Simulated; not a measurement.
# Bi: energies, forces and stress near the listed structure

A set of self-consistent runs on Bi under random distortions, further strains and shifts, distortions that keep the symmetry, other functionals, to map its energy surface near the listed cell.

Method: DFT PBEsol, scalar-relativistic, plane waves, PAW.

1 further run of the same task is left out (set aside as unsound or not needed).

### 1 The system as given

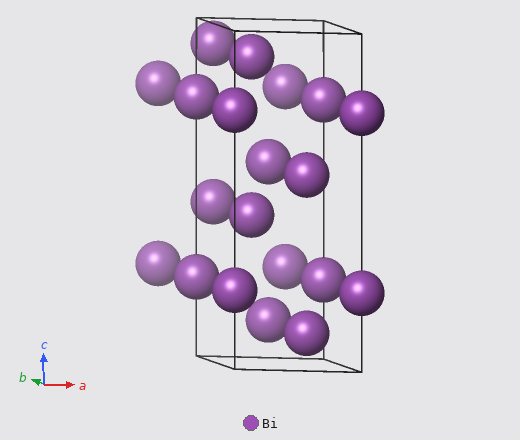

Start, viewed slightly off an axis; bismuth purple. 1×2×1 cells are drawn. The cell drawn here is the conventional one.

Coordinates:

```cif
data_structure
_symmetry_space_group_name_H-M 'P 1'
_symmetry_Int_Tables_number 1
_cell_length_a 4.7458
_cell_length_b 4.7458
_cell_length_c 4.7458
_cell_angle_alpha 57.233
_cell_angle_beta 57.233
_cell_angle_gamma 57.233
_cell_volume 70.77
loop_
_atom_site_label
_atom_site_type_symbol
_atom_site_fract_x
_atom_site_fract_y
_atom_site_fract_z
_atom_site_occupancy
Bi1 Bi 0.23389 0.23389 0.23389 1
Bi2 Bi 0.76611 0.76611 0.76611 1
```

The structure comes from the Crystallography Open Database.

### 2 A distortion that keeps the symmetry

What differs from the listed cell: strain xx, yy, zz, yz, xz, xy = -1.9, -1.9, +1.1, +0.0, +0.0, +0.0 %; atoms moved by 0.03 Å root mean square, at most 0.03 Å.

input.yaml reads:

```yaml
crystal:
  lattice:
    - [2.2292898946, 1.2870811207, 3.99658458]
    - [-2.2292898946, 1.2870811207, 3.99658458]
    - [0.0, -2.5741622414, 3.99658458]
  atoms:
    - { symbol: Bi, position: [0.2313609155, 0.2313609155, 0.2313609155] }
    - { symbol: Bi, position: [0.7686390845, 0.7686390845, 0.7686390845] }
basis:
  ecutwfc: 420
kpoints:
  mp_grid: { grid: [12, 12, 12] }
hamiltonian:
  xc: pbesol
scf:
  occupations: { method: gaussian, width: 0.1 }
output:
  forces: true
  stress: true
  eigenvalues: true
  populations: true
```

What it wrote, cut to the lines that bear on the results:

```text
Warning: RAYON_NUM_THREADS=1 ignored (pool sized by the plan → 1); use --threads N
[...]
Pseudopotentials: kind: paw
Pseudopotential: Bi, paw, valence charge 15, recommended cutoff 420 eV (normal), Bi.paw
Functional definition: PBEsol
[...]
Crystal: 2 atoms, lattice volume = 68.804 Å³
Basis set: ecut = 420 eV, 1327 PW (Γ), exchange–correlation on 64×64×64 points (8 copies of the dense FFT grid, shifted against one another)
Bands: 19, of which v1, the nominal top of the filled ones, is band 15 counted from 1 (14 counted from 0)
Symmetry: 12 space group operations
Space group: R-3m (ITA 166), of the structure as read, at distance tolerance 4.1e-5 Å
k-points: 189 of 1728
[...]
SCF iter   1: F=—  HF=-24483.969836 eV  |F-HF|=—  |Δ(HF+E_count)|=         —  Δρ=1.70e-3  dr2=2.59e-3  ethr=1.77e-3  ⟨swp⟩=6.0  Hψ=17584  notcnv=0
[...]
SCF iter   6: F=-24483.968547 eV  HF=-24483.968547 eV  |F-HF|=2.50e-8  |Δ(HF+E_count)|=   5.19e-7  Δρ=7.44e-6  dr2=6.06e-8  ethr=3.33e-10  ⟨swp⟩=4.7  Hψ=19818  notcnv=0
[...]
SCF converged after 6 iterations
Free energy (F): -24483.968547 eV
[...]
E sigma→0 (E₀):  -24483.967963 eV
Entropy (-TS):   -0.001169 eV (-0.584 meV/atom)
Fermi energy:    9.926859 eV
[...]
--- Forces (eV/Å), atoms counted from 1 ---
  atom   1  Bi     0.00000000    -0.00000000     0.51553523
  atom   2  Bi     0.00000000     0.00000000    -0.51553523
[...]
--- Stress (GPa, compression-positive) ---
        1.961468       0.000000       0.000000
        0.000000       1.961468       0.000000
        0.000000      -0.000000       1.226703
  P = ⅓ Tr σ = 1.7165 GPa (17.165 kbar)
--- Band table (eV; the first three rows and the last of 189) ---
  k-point 0: bands = ["-13.0299", "-13.0299", "-12.8572", "-12.8572", "-12.8321", "-12.6416", "-12.6264", "-12.6264", "-12.4913", "-12.4913", "-3.4194", "2.5686", "8.2697", "8.7221", "8.7221", "12.2074", "12.8757", "12.8757", "15.6528"]
[...]
--- Löwdin populations: 2 sites ---
  site symbol       q [e]
     0     Bi     14.9686
     1     Bi     14.9686
  spilling = 0.002091 (of n_electrons = 30.000000)
```

Wall time 11 s (1 thread of an x86-64 CPU, shared host); peak memory 0.52 GiB.

Site by site:

| atom | Löwdin electrons |
| --- | --- |
| Bi1 | 14.97 |
| Bi2 | 14.97 |

### 3 Another functional, on a distorted cell: LDA

What differs from the listed cell: strain xx, yy, zz, yz, xz, xy = -4.9, -4.9, +4.1, +0.0, +0.0, +0.0 %; atoms moved by 0.25 Å root mean square, at most 0.25 Å.

input.yaml reads:

```yaml
crystal:
  lattice:
    - [2.162600084, 1.2485777407, 4.11781422]
    - [-2.162600084, 1.2485777407, 4.11781422]
    - [0.0, -2.4971554812, 4.11781422]
  atoms:
    - { symbol: Bi, position: [0.2549657039, 0.2549657039, 0.2549657039] }
    - { symbol: Bi, position: [0.7450342961, 0.7450342961, 0.7450342961] }
basis:
  ecutwfc: 420
kpoints:
  mp_grid: { grid: [12, 12, 12] }
hamiltonian:
  xc: lda
scf:
  occupations: { method: gaussian, width: 0.1 }
output:
  forces: true
  stress: true
  eigenvalues: true
```

What it wrote, cut to the lines that bear on the results:

```text
Warning: RAYON_NUM_THREADS=1 ignored (pool sized by the plan → 1); use --threads N
[...]
Pseudopotentials: kind: paw
Pseudopotential: Bi, paw, valence charge 15, recommended cutoff 420 eV (normal), Bi.paw
Functional definition: SPW92
[...]
Crystal: 2 atoms, lattice volume = 66.713 Å³
Basis set: ecut = 420 eV, 1285 PW (Γ)
Bands: 19, of which v1, the nominal top of the filled ones, is band 15 counted from 1 (14 counted from 0)
Symmetry: 12 space group operations
Space group: R-3m (ITA 166), of the structure as read, at distance tolerance 4.1e-5 Å
k-points: 189 of 1728
[...]
SCF iter   1: F=—  HF=-24171.634349 eV  |F-HF|=—  |Δ(HF+E_count)|=         —  Δρ=3.49e-3  dr2=3.90e-3  ethr=1.77e-3  ⟨swp⟩=5.9  Hψ=16914  notcnv=0
[...]
SCF iter   6: F=-24171.633027 eV  HF=-24171.633027 eV  |F-HF|=1.31e-8  |Δ(HF+E_count)|=   8.34e-8  Δρ=6.61e-6  dr2=6.06e-8  ethr=3.33e-10  ⟨swp⟩=6.2  Hψ=15960  notcnv=0
[...]
SCF converged after 6 iterations
Free energy (F): -24171.633027 eV
[...]
E sigma→0 (E₀):  -24171.630402 eV
Entropy (-TS):   -0.005249 eV (-2.625 meV/atom)
Fermi energy:    10.134870 eV
[...]
--- Forces (eV/Å), atoms counted from 1 ---
  atom   1  Bi     0.00000000     0.00000000     0.23548528
  atom   2  Bi     0.00000000    -0.00000000    -0.23548528
[...]
--- Stress (GPa, compression-positive) ---
       -0.521889       0.000000       0.000000
       -0.000000      -0.521889      -0.000000
        0.000000      -0.000000      -3.029466
  P = ⅓ Tr σ = -1.3577 GPa (-13.577 kbar)
--- Band table (eV; the first three rows and the last of 189) ---
  k-point 0: bands = ["-12.7102", "-12.7102", "-12.5711", "-12.5426", "-12.5426", "-12.3706", "-12.3628", "-12.3628", "-12.2371", "-12.2371", "-3.1699", "2.5553", "7.6816", "9.4049", "9.4049", "13.2581", "13.2581", "13.6933", "14.9390"]
[...]
```

Wall time 7.3 s (1 thread of an x86-64 CPU, shared host); peak memory 0.51 GiB.

### 4 A distortion that keeps the symmetry

The change: strain xx, yy, zz, yz, xz, xy = +0.9, +0.9, +3.9, +0.0, +0.0, +0.0 %; atoms moved by 0.10 Å root mean square, at most 0.10 Å.

input.yaml reads:

```yaml
crystal:
  lattice:
    - [2.2942067654, 1.3245608936, 4.10951082]
    - [-2.2942067654, 1.3245608936, 4.10951082]
    - [0.0, -2.6491217871, 4.10951082]
  atoms:
    - { symbol: Bi, position: [0.2423202816, 0.2423202816, 0.2423202816] }
    - { symbol: Bi, position: [0.7576797184, 0.7576797184, 0.7576797184] }
basis:
  ecutwfc: 420
kpoints:
  mp_grid: { grid: [12, 12, 12] }
hamiltonian:
  xc: pbesol
scf:
  occupations: { method: gaussian, width: 0.1 }
output:
  forces: true
  stress: true
  eigenvalues: true
```

What it wrote, cut to the lines that bear on the results:

```text
Warning: RAYON_NUM_THREADS=1 ignored (pool sized by the plan → 1); use --threads N
[...]
Pseudopotentials: kind: paw
Pseudopotential: Bi, paw, valence charge 15, recommended cutoff 420 eV (normal), Bi.paw
Functional definition: PBEsol
[...]
Crystal: 2 atoms, lattice volume = 74.928 Å³
Basis set: ecut = 420 eV, 1465 PW (Γ), exchange–correlation on 72×72×72 points (8 copies of the dense FFT grid, shifted against one another)
Bands: 19, of which v1, the nominal top of the filled ones, is band 15 counted from 1 (14 counted from 0)
Symmetry: 12 space group operations
Space group: R-3m (ITA 166), of the structure as read, at distance tolerance 4.2e-5 Å
k-points: 189 of 1728
[...]
SCF iter   1: F=—  HF=-24483.858805 eV  |F-HF|=—  |Δ(HF+E_count)|=         —  Δρ=1.75e-3  dr2=2.34e-3  ethr=1.77e-3  ⟨swp⟩=6.0  Hψ=17028  notcnv=0
[...]
SCF iter   7: F=-24483.857234 eV  HF=-24483.857234 eV  |F-HF|=1.56e-10  |Δ(HF+E_count)|=   7.44e-8  Δρ=2.73e-6  dr2=1.09e-8  ethr=3.33e-10  ⟨swp⟩=4.0  Hψ=17062  notcnv=0
[...]
SCF converged after 7 iterations
Free energy (F): -24483.857234 eV
[...]
E sigma→0 (E₀):  -24483.855571 eV
Entropy (-TS):   -0.003327 eV (-1.663 meV/atom)
Fermi energy:    8.623739 eV
[...]
--- Forces (eV/Å), atoms counted from 1 ---
  atom   1  Bi     0.00000000    -0.00000000    -0.54271937
  atom   2  Bi    -0.00000000     0.00000000     0.54271937
[...]
--- Stress (GPa, compression-positive) ---
       -3.713573       0.000000      -0.000000
        0.000000      -3.713573      -0.000000
       -0.000000      -0.000000      -5.407890
  P = ⅓ Tr σ = -4.2783 GPa (-42.783 kbar)
--- Band table (eV; the first three rows and the last of 189) ---
  k-point 0: bands = ["-14.1256", "-14.1256", "-14.0170", "-14.0067", "-14.0067", "-13.8795", "-13.8747", "-13.8747", "-13.7781", "-13.7781", "-3.9578", "0.8156", "6.8977", "7.7282", "7.7282", "11.4783", "11.4783", "11.6190", "13.6359"]
[...]
```

It took 8.8 s on 1 thread of an x86-64 CPU, shared host; peak memory 0.56 GiB.

### 5 A change within the space group

Against the listed cell: strain xx, yy, zz, yz, xz, xy = +3.3, +3.3, +1.8, +0.0, +0.0, +0.0 %; atoms moved by 0.25 Å root mean square, at most 0.25 Å.

input.yaml reads:

```yaml
crystal:
  lattice:
    - [2.3473949579, 1.3552691108, 4.02410442]
    - [-2.3473949579, 1.3552691108, 4.02410442]
    - [0.0, -2.7105382216, 4.02410442]
  atoms:
    - { symbol: Bi, position: [0.2549657039, 0.2549657039, 0.2549657039] }
    - { symbol: Bi, position: [0.7450342961, 0.7450342961, 0.7450342961] }
basis:
  ecutwfc: 420
kpoints:
  mp_grid: { grid: [12, 12, 12] }
hamiltonian:
  xc: pbesol
scf:
  occupations: { method: gaussian, width: 0.1 }
output:
  forces: true
  stress: true
  eigenvalues: true
```

What it wrote, cut to the lines that bear on the results:

```text
Warning: RAYON_NUM_THREADS=1 ignored (pool sized by the plan → 1); use --threads N
[...]
Pseudopotentials: kind: paw
Pseudopotential: Bi, paw, valence charge 15, recommended cutoff 420 eV (normal), Bi.paw
Functional definition: PBEsol
[...]
Crystal: 2 atoms, lattice volume = 76.813 Å³
Basis set: ecut = 420 eV, 1495 PW (Γ), exchange–correlation on 72×72×72 points (8 copies of the dense FFT grid, shifted against one another)
Bands: 19, of which v1, the nominal top of the filled ones, is band 15 counted from 1 (14 counted from 0)
Symmetry: 12 space group operations
Space group: R-3m (ITA 166), of the structure as read, at distance tolerance 4.3e-5 Å
k-points: 189 of 1728
[...]
SCF iter   1: F=—  HF=-24483.786432 eV  |F-HF|=—  |Δ(HF+E_count)|=         —  Δρ=1.78e-3  dr2=2.75e-3  ethr=1.77e-3  ⟨swp⟩=6.0  Hψ=17028  notcnv=0
[...]
SCF iter   7: F=-24483.784944 eV  HF=-24483.784944 eV  |F-HF|=3.06e-8  |Δ(HF+E_count)|=   3.52e-7  Δρ=6.85e-6  dr2=4.61e-8  ethr=3.33e-10  ⟨swp⟩=4.1  Hψ=17541  notcnv=0
[...]
SCF converged after 7 iterations
Free energy (F): -24483.784944 eV
[...]
E sigma→0 (E₀):  -24483.782962 eV
Entropy (-TS):   -0.003963 eV (-1.982 meV/atom)
Fermi energy:    8.274877 eV
[...]
--- Forces (eV/Å), atoms counted from 1 ---
  atom   1  Bi     0.00000000    -0.00000000     0.46541387
  atom   2  Bi     0.00000000     0.00000000    -0.46541387
[...]
--- Stress (GPa, compression-positive) ---
       -4.911853       0.000000       0.000000
        0.000000      -4.911853       0.000000
        0.000000       0.000000      -5.790238
  P = ⅓ Tr σ = -5.2046 GPa (-52.046 kbar)
--- Band table (eV; the first three rows and the last of 189) ---
  k-point 0: bands = ["-14.4496", "-14.4496", "-14.3483", "-14.3423", "-14.3423", "-14.2245", "-14.2222", "-14.2222", "-14.1320", "-14.1320", "-4.1524", "0.3909", "6.8407", "7.2674", "7.2674", "11.1049", "11.1049", "11.2234", "13.3911"]
[...]
```

It took 9 s on 1 thread of an x86-64 CPU, shared host; peak memory 0.56 GiB.

(Continued in part 2 of 2.)
